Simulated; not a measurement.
# Relaxation around Pt on the Ca site in CaO

Pt on the Ca site in CaO, a crystal with space group Fm3̄m: charge state +1, in a supercell of 54 atoms whose total spin moment was set to 1 μB. The atoms were relaxed with r²SCAN.

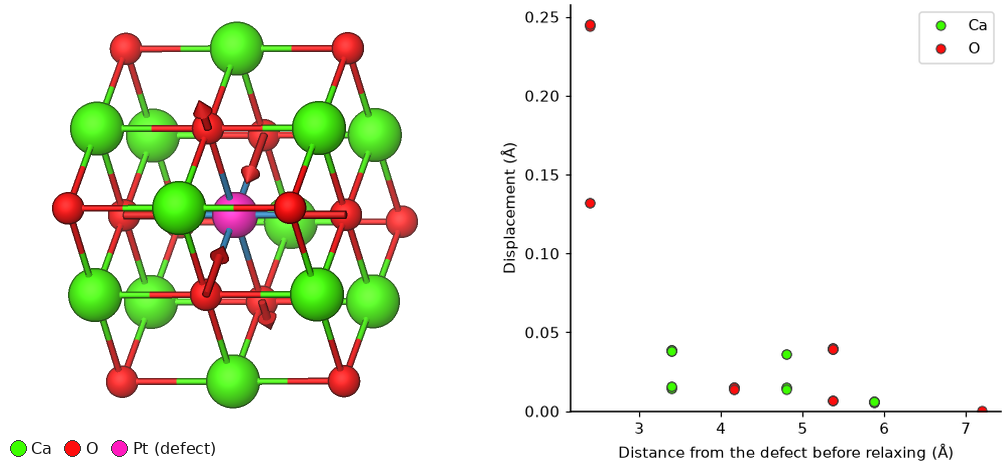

Left: the surroundings of the defect before relaxing, with arrows 6 times as long as the displacements. Right: how far each other atom moves.

The nearest neighbours of the Pt atom are six O. Some of them move toward it and others away: O from 2.40 Å to 2.15–2.53 Å. The largest displacement of another atom is 0.25 Å; beyond 5.1 Å, half the shortest distance between a defect and its periodic image, no atom moves by more than 0.04 Å.

Measured cost: 13 min on 4 threads of AMD EPYC 7571, shared host (relaxation of atoms, r2SCAN, spin-polarised, Ca26PtO27, 54 atoms, charge +1, k-mesh 1×1×1, cutoff 500 eV).
